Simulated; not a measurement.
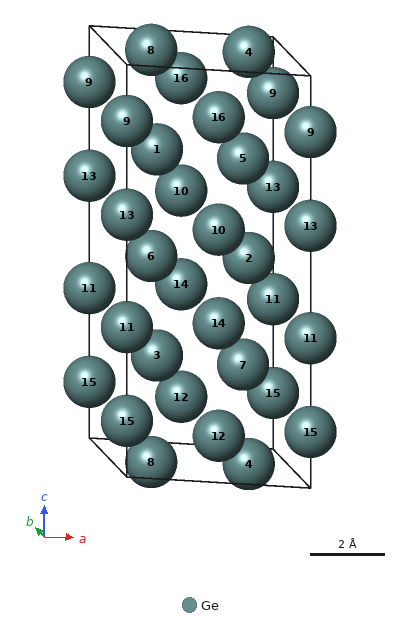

*The structure (spheres-only view of the reduced cell, seen slightly off an axis; atoms are numbered from 1 in the order of the input). An atom can appear more than once, as a periodic image.*

## Single-point calculation of Ge

Ge (Fmmm, 16 atoms in the cell), computed with DFT PBEsol, scalar-relativistic, plane waves, PAW, no spin polarisation.

The structure derives from a Materials Project entry. It belongs to a series of runs on one base structure; here: the relaxed cell repeated 4 times. Figures and captions count atoms from 1; the log counts them from 0 in places.

### Input
```yaml
crystal:
  lattice:
    - [5.2241331279, 0.0, 0.0]
    - [2.612066564, 0.0, -4.9366879293]
    - [0.0, 11.4044533495, 0.0]
  atoms:
    - { symbol: Ge, position: [0.2763173166, 0.4473653668, 0.25] }
    - { symbol: Ge, position: [0.7763173166, 0.4473653668, 0.5] }
    - { symbol: Ge, position: [0.2763173166, 0.4473653668, 0.75] }
    - { symbol: Ge, position: [0.7763173166, 0.4473653668, 0.0] }
    - { symbol: Ge, position: [0.7236826834, 0.5526346332, 0.25] }
    - { symbol: Ge, position: [0.2236826834, 0.5526346332, 0.5] }
    - { symbol: Ge, position: [0.7236826834, 0.5526346332, 0.75] }
    - { symbol: Ge, position: [0.2236826834, 0.5526346332, 0.0] }
    - { symbol: Ge, position: [0.0, 0.0, 0.1363691334] }
    - { symbol: Ge, position: [0.5, 0.0, 0.3863691334] }
    - { symbol: Ge, position: [1.0, 0.0, 0.6363691334] }
    - { symbol: Ge, position: [0.5, 0.0, 0.8863691334] }
    - { symbol: Ge, position: [1.0, 0.0, 0.3636308666] }
    - { symbol: Ge, position: [0.5, 0.0, 0.6136308666] }
    - { symbol: Ge, position: [1.0, 0.0, 0.8636308666] }
    - { symbol: Ge, position: [0.5, 0.0, 0.1136308666] }
basis:
  ecutwfc: 420
kpoints:
  mp_grid: { grid: [10, 10, 4] }
hamiltonian:
  xc: pbesol
scf:
  occupations: { method: gaussian, width: 0.15 }
output:
  forces: true
  stress: true
  eigenvalues: true
```

Launched with:
```bash
dft run input.yaml --threads 2 --pin off --max-ram 5120MiB --backend cpu --events-out ev --progress --plain --runs-dir out
```

### What the program printed
```
Engine: dft, aarch64-unknown-linux-gnu
Pseudopotentials: kind: paw
Pseudopotential: Ge, paw, valence charge 14, recommended cutoff 420 eV (normal), Ge.paw
Functional definition: PBEsol
  exchange = pbesol_x
  correlation = pbesol_c
Crystal: 16 atoms, lattice volume = 294.120 Å³
Basis set: ecut = 420 eV, 5775 PW (Γ), exchange–correlation on 72×80×160 points (8 copies of the dense FFT grid, shifted against one another)
Bands: 135, of which v1, the nominal top of the filled ones, is band 112 counted from 1 (111 counted from 0)
Symmetry: 32 space group operations
Space group: Fmmm (ITA 69), of the structure as read, at distance tolerance 6.7e-5 Å
k-points: 93 of 400
Non-local potential: Ge, projectors of the file, l = 0: 2, l = 1: 2, l = 2: 3, l = 3: 1
PAW form: soft (Blöchl's): semilocal exchange-correlation on the pseudo side does not see the compensation charge
PAW frozen core: Ge, regenerated for the run's functional, and the local potential with it (the file was generated under x = pbe(κ = 0.804, μ = 0.2195149727645171), c = pbe(β = 0.06672455060314922))
PAW one-centre angular grid: Ge, 590 points (default); XC on 64 Gauss nodes
Initial density: superposition of atomic densities (neutral atoms: chi_scale 0, normalization atom), corrected by the library's trained network
Initial wavefunctions: pseudopotential atomic-orbital guess
Functional: x = pbesol(κ = 0.804, μ = 0.12345679012345678), c = pbesol(β = 0.046)
SCF iter   1: F=—  HF=-68053.208771 eV  |F-HF|=—  |Δ(HF+E_count)|=         —  Δρ=2.11e-3  dr2=7.64e-3  ethr=1.77e-3  ⟨swp⟩=5.2  Hψ=42662  notcnv=0  defer=48
preconditioner: auto → Kerker (q_TF=auto, 2.607 Å⁻¹)  [metal: Δε(μ)=0.015 eV  Ē_g=22.342 eV  σ=0.150 eV  W_gap=0.06  n_scr=94 (ndim 8)  ℏωp=32.4 eV  f_vac=0.000  D(μ)=6.15/eV (n_scr^D=36)]
SCF iter   2: F=—  HF=-68053.198039 eV  |F-HF|=—  |Δ(HF+E_count)|=   1.07e-2  Δρ=1.11e-3  dr2=2.52e-3  ethr=3.41e-6  ⟨swp⟩=2.0  Hψ=23937  notcnv=0  defer=48
SCF iter   3: F=—  HF=-68053.198144 eV  |F-HF|=—  |Δ(HF+E_count)|=   1.05e-4  Δρ=5.56e-4  dr2=7.74e-4  ethr=1.13e-6  ⟨swp⟩=1.0  Hψ=11205  notcnv=0  defer=48
SCF iter   4: F=—  HF=-68053.198102 eV  |F-HF|=—  |Δ(HF+E_count)|=   4.17e-5  Δρ=7.96e-5  dr2=2.13e-5  ethr=3.45e-7  ⟨swp⟩=2.5  Hψ=15292  notcnv=0  defer=48
SCF iter   5: F=—  HF=-68053.198011 eV  |F-HF|=—  |Δ(HF+E_count)|=   9.06e-5  Δρ=4.19e-5  dr2=3.19e-6  ethr=9.49e-9  ⟨swp⟩=2.0  Hψ=21658  notcnv=0  defer=48
SCF iter   6: F=—  HF=-68053.198008 eV  |F-HF|=—  |Δ(HF+E_count)|=   3.46e-6  Δρ=1.42e-5  dr2=3.19e-7  ethr=1.42e-9  ⟨swp⟩=2.0  Hψ=21661  notcnv=0  defer=48
SCF iter   7: F=-68053.198008 eV  HF=-68053.198008 eV  |F-HF|=3.71e-8  |Δ(HF+E_count)|=   1.05e-7  Δρ=5.14e-6  dr2=3.32e-8  ethr=4.46e-11  ⟨swp⟩=7.7  Hψ=48678  notcnv=0
SCF 1 converged in 7 iterations: F = -68053.198008 eV  dr2 = 3.32e-8
  greatest PAW one-centre occupation: 0.998 electrons in one spin orbital (limit 2), on the Ge atom at site 7 (counted from 0), in its partial waves of l = 2
```

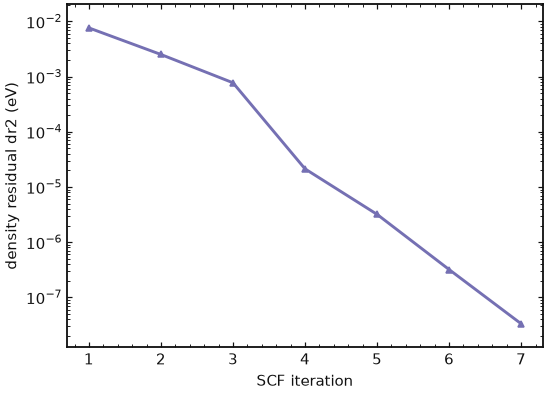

*Convergence of the self-consistent field: density residual dr2 against the SCF iteration.*

The residual falls at every step.

```
SCF converged after 7 iterations
Free energy (F): -68053.198008 eV
Harris-Foulkes:  -68053.198008 eV  (|F-HF|=3.71e-8)
Internal energy: -68053.128770 eV  (E = F + TS)
E sigma→0 (E₀):  -68053.163389 eV
Entropy (-TS):   -0.069238 eV (-4.327 meV/atom)
Fermi energy:    11.145041 eV
--- Per-component energies (eV) ---
  E_band       = -1778.611442
  E_kinetic    = 1779.667455
  E_local      = -34249.107627  (includes V_loc(G=0)·N_el)
  E_nonlocal   = 6690.195799
  E_hartree    = 14995.828898
  E_xc         = -1204.811387
  E_vxc        = -1041.588754  (∫ρ·V_xc dr)
  E_paw        = -31631.960289  (= ΣΔE_a)
  E_vpaw       = -4949.477577  (= ΣTr[D̂ρ^β])
  E_aug_tail   = 0.004910  (compensation charges beyond the density's cutoff)
  E_ewald      = -24447.633507
  E_core_change = 14.686980  (= ΣΔE_core)
  E_smearing   = -0.069238  (= −TS)
  E_closure    = 0.000000  (closes the sum)
  Σ components = -68053.198008   (vs F -68053.198008, Δ=0.00e0)
--- Forces (eV/Å), atoms counted from 1 ---
  atom   1  Ge     0.00000000     0.00000000    -0.01953732
  atom   2  Ge     0.00000000     0.00000000    -0.01953732
  atom   3  Ge     0.00000000     0.00000000    -0.01953732
  atom   4  Ge     0.00000000     0.00000000    -0.01953732
  atom   5  Ge    -0.00000000    -0.00000000     0.01953732
  atom   6  Ge    -0.00000000    -0.00000000     0.01953732
  atom   7  Ge    -0.00000000    -0.00000000     0.01953732
  atom   8  Ge    -0.00000000    -0.00000000     0.01953732
  atom   9  Ge     0.00000000     0.00407540    -0.00000000
  atom  10  Ge     0.00000000     0.00407540    -0.00000000
  atom  11  Ge     0.00000000     0.00407540    -0.00000000
  atom  12  Ge     0.00000000     0.00407540    -0.00000000
  atom  13  Ge    -0.00000000    -0.00407540     0.00000000
  atom  14  Ge    -0.00000000    -0.00407540     0.00000000
  atom  15  Ge    -0.00000000    -0.00407540     0.00000000
  atom  16  Ge    -0.00000000    -0.00407540     0.00000000
  max |Σ_I F_I| component: 2.08e-17 eV/Å
--- Stress (GPa, compression-positive) ---
       -0.134479      -0.000000      -0.000000
       -0.000000       0.057862       0.000000
       -0.000000       0.000000       0.216030
  P = ⅓ Tr σ = 0.0465 GPa (0.465 kbar)
--- Band table (eV; the first three rows and the last of 93) ---
  k-point 0: bands = ["-13.5829", "-13.5542", "-13.5542", "-13.5443", "-13.5283", "-13.5021", "-13.5021", "-13.5021", "-13.5021", "-13.5014", "-13.4952", "-13.4890", "-13.4868", "-13.4868", "-13.4854", "-13.4853", "-13.4852", "-13.4796", "-13.4725", "-13.4725", "-13.4657", "-13.4657", "-13.4628", "-13.4578", "-13.4578", "-13.4551", "-13.4494", "-13.4494", "-13.4446", "-13.4375", "-13.4368", "-13.4368", "-13.4200", "-13.4177", "-13.4177", "-13.4146", "-13.4083", "-13.4035", "-13.4035", "-13.4014", "-13.3995", "-13.3995", "-13.3957", "-13.3915", "-13.3849", "-13.3844", "-13.3844", "-13.3753", "-13.3729", "-13.3729", "-13.3641", "-13.3607", "-13.3589", "-13.3498", "-13.3498", "-13.3475", "-13.3475", "-13.3474", "-13.3474", "-13.3447", "-13.3424", "-13.3405", "-13.3402", "-13.3374", "-13.3332", "-13.3332", "-13.3302", "-13.3302", "-13.3291", "-13.3139", "-13.3131", "-13.3102", "-13.3076", "-13.2979", "-13.2780", "-13.2780", "-13.2585", "-13.2585", "-13.2574", "-13.2229", "-2.2223", "-1.0866", "-1.0866", "2.1742", "2.1750", "2.9049", "3.3441", "3.5753", "3.5753", "3.6159", "4.5947", "4.5947", "4.7459", "4.7459", "4.9835", "6.4170", "6.7110", "6.7110", "6.7451", "7.4334", "7.4334", "7.4501", "7.7365", "7.7365", "8.0051", "8.1411", "8.5275", "8.6328", "9.0013", "9.0013", "9.0056", "9.1461", "9.3707", "9.9655", "10.2083", "13.6315", "13.6315", "13.8593", "13.8593", "13.8968", "13.8968", "14.0734", "14.6407", "15.2475", "15.3679", "15.6105", "15.6105", "16.2950", "16.8543", "16.8543", "17.5177", "17.5177", "17.5759", "17.5759", "17.8817"]
  k-point 1: bands = ["-13.5804", "-13.5643", "-13.5445", "-13.5405", "-13.5304", "-13.5149", "-13.5010", "-13.5009", "-13.5007", "-13.4945", "-13.4931", "-13.4905", "-13.4892", "-13.4882", "-13.4862", "-13.4851", "-13.4836", "-13.4825", "-13.4790", "-13.4726", "-13.4677", "-13.4634", "-13.4602", "-13.4579", "-13.4575", "-13.4555", "-13.4503", "-13.4455", "-13.4409", "-13.4352", "-13.4351", "-13.4213", "-13.4205", "-13.4175", "-13.4160", "-13.4151", "-13.4123", "-13.4096", "-13.4064", "-13.4052", "-13.4019", "-13.4007", "-13.3964", "-13.3962", "-13.3950", "-13.3840", "-13.3814", "-13.3774", "-13.3683", "-13.3644", "-13.3617", "-13.3601", "-13.3573", "-13.3539", "-13.3524", "-13.3517", "-13.3485", "-13.3440", "-13.3434", "-13.3418", "-13.3400", "-13.3398", "-13.3382", "-13.3381", "-13.3378", "-13.3355", "-13.3314", "-13.3294", "-13.3212", "-13.3179", "-13.3161", "-13.3093", "-13.3057", "-13.2939", "-13.2871", "-13.2717", "-13.2698", "-13.2588", "-13.2456", "-13.2259", "-2.1512", "-1.5829", "-0.4515", "1.2047", "2.9594", "3.0468", "3.3502", "3.5244", "3.5958", "3.6816", "4.1912", "4.4867", "4.9729", "5.0237", "5.2687", "6.4322", "6.4835", "6.8101", "6.8332", "7.0019", "7.2978", "7.3165", "7.3926", "7.4959", "7.7503", "7.9482", "8.2348", "8.9531", "9.0069", "9.1913", "9.3860", "9.4455", "9.7913", "10.5185", "11.2931", "12.1516", "12.2978", "12.4685", "13.9449", "14.2187", "14.3888", "14.9473", "15.2961", "15.3195", "15.3696", "15.4135", "16.3087", "16.3243", "16.8381", "16.8903", "16.8910", "17.3753", "17.4554", "17.9723", "18.1108"]
  k-point 2: bands = ["-13.5736", "-13.5736", "-13.5362", "-13.5362", "-13.5297", "-13.5297", "-13.5000", "-13.5000", "-13.4958", "-13.4958", "-13.4911", "-13.4911", "-13.4908", "-13.4908", "-13.4881", "-13.4881", "-13.4791", "-13.4791", "-13.4755", "-13.4755", "-13.4749", "-13.4749", "-13.4569", "-13.4569", "-13.4509", "-13.4509", "-13.4494", "-13.4494", "-13.4270", "-13.4270", "-13.4265", "-13.4265", "-13.4244", "-13.4244", "-13.4164", "-13.4164", "-13.4128", "-13.4128", "-13.4058", "-13.4058", "-13.4033", "-13.4033", "-13.3982", "-13.3982", "-13.3930", "-13.3930", "-13.3813", "-13.3813", "-13.3644", "-13.3644", "-13.3557", "-13.3557", "-13.3540", "-13.3540", "-13.3504", "-13.3504", "-13.3498", "-13.3498", "-13.3469", "-13.3469", "-13.3402", "-13.3402", "-13.3379", "-13.3379", "-13.3301", "-13.3301", "-13.3277", "-13.3277", "-13.3249", "-13.3249", "-13.3140", "-13.3140", "-13.2966", "-13.2966", "-13.2841", "-13.2841", "-13.2631", "-13.2631", "-13.2341", "-13.2341", "-1.9380", "-1.9380", "0.3167", "0.3167", "3.1166", "3.1166", "3.3997", "3.3997", "3.8765", "3.8765", "4.1508", "4.1508", "5.0909", "5.0909", "5.9896", "5.9896", "6.6807", "6.6807", "6.6931", "6.6931", "7.0029", "7.0029", "7.1929", "7.1929", "8.0756", "8.0756", "8.4921", "8.4921", "8.7561", "8.7561", "10.5958", "10.5958", "10.7190", "10.7190", "11.0581", "11.0581", "12.5328", "12.5328", "12.5976", "12.5976", "15.2105", "15.2105", "15.5082", "15.5082", "15.7599", "15.7599", "16.2104", "16.2104", "17.0060", "17.0060", "17.7180", "17.7180", "17.9387", "17.9387", "17.9560"]
  k-point 92: bands = ["-13.5132", "-13.5132", "-13.5073", "-13.5073", "-13.5007", "-13.5007", "-13.5001", "-13.5001", "-13.4933", "-13.4933", "-13.4805", "-13.4805", "-13.4739", "-13.4739", "-13.4679", "-13.4679", "-13.4643", "-13.4643", "-13.4550", "-13.4550", "-13.4494", "-13.4494", "-13.4414", "-13.4414", "-13.4398", "-13.4398", "-13.4338", "-13.4338", "-13.4281", "-13.4281", "-13.4250", "-13.4250", "-13.4202", "-13.4202", "-13.4123", "-13.4123", "-13.4042", "-13.4042", "-13.3969", "-13.3969", "-13.3967", "-13.3967", "-13.3913", "-13.3913", "-13.3862", "-13.3862", "-13.3830", "-13.3830", "-13.3770", "-13.3770", "-13.3730", "-13.3730", "-13.3711", "-13.3711", "-13.3677", "-13.3677", "-13.3620", "-13.3620", "-13.3547", "-13.3547", "-13.3513", "-13.3513", "-13.3471", "-13.3471", "-13.3326", "-13.3326", "-13.3318", "-13.3318", "-13.3291", "-13.3291", "-13.3268", "-13.3268", "-13.3254", "-13.3254", "-13.3137", "-13.3137", "-13.3136", "-13.3136", "-13.3129", "-13.3129", "-0.5966", "-0.5966", "0.5643", "0.5643", "1.2408", "1.2408", "1.6520", "1.6520", "2.7336", "2.7336", "3.2808", "3.2808", "4.4298", "4.4298", "5.2359", "5.2359", "6.9861", "6.9861", "8.0296", "8.0296", "8.1902", "8.1902", "8.6598", "8.6598", "9.4367", "9.4367", "10.9975", "10.9975", "11.4576", "11.4576", "11.8116", "11.8116", "11.9766", "11.9766", "13.3702", "13.3702", "13.4517", "13.4517", "13.5929", "13.5929", "14.0850", "14.0850", "14.2936", "14.2936", "14.4046", "14.4046", "14.6538", "14.6538", "15.2803", "15.2803", "15.3992", "15.3992", "15.7532", "15.7532", "16.1492"]
```

### Key numbers

| quantity | value |
| --- | --- |
| outcome | converged |
| space group (tolerance 0.01 Å) | Fmmm (69) |
| electrons treated | 224 |
| free energy | −68053.1980 eV |
| Fermi energy | 11.145 eV |
| gap on the k-point mesh | none (metallic) |
| pressure | 0.05 GPa |
| largest force (length of the vector) | 0.020 eV/Å |
| hardware | 2 threads of Arm Neoverse V2, 24 GiB of memory available, shared host |
| wall time | 88 s (CPU time 2.9 min) |
| peak memory | 2.4 GiB |
